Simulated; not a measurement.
# Bands of MoS₂ along high-symmetry lines by PBEsol and r²SCAN

MoS₂, trigonal, space group R3m (No. 160), with a = 3.143 Å and c = 18.847 Å. The same cell and path were run with PBEsol and r²SCAN. Each set has its zero at its own valence-band top.

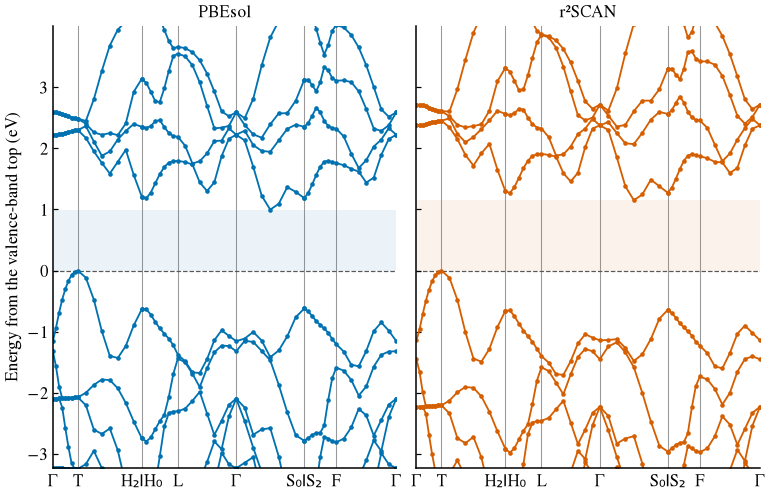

| functional | gap on the path (eV) | smallest vertical gap (eV) | valence top | conduction bottom |
| --- | --- | --- | --- | --- |
| PBEsol | 1.00 | 1.81 | T | between S₀ and Γ (about 50 % of the way from S₀) |
| r²SCAN | 1.15 | 1.92 | T | between S₀ and Γ (about 50 % of the way from S₀) |

r²SCAN gives the widest gap on this path, 1.15 eV, and PBEsol the narrowest, 1.00 eV: 0.15 eV apart. Both band edges stay at the same points. Spin–orbit coupling isn't included.

Values given without a source come from calculations.

Wall times of the underlying runs (SCF, dense-mesh levels and bands, from a saved state, MoS2, 3 atoms, k-mesh 9×9×9, dense mesh 12×12×12), all on 8 threads of Arm Neoverse V2, shared host:

| level | cutoff | wall time |
| --- | --- | --- |
| PBEsol | 420 eV | 3.3 s |
| r2SCAN | 500 eV | 5.5 s |

Each time is that of one step. Some steps read the files of earlier runs, which need not all be listed here.
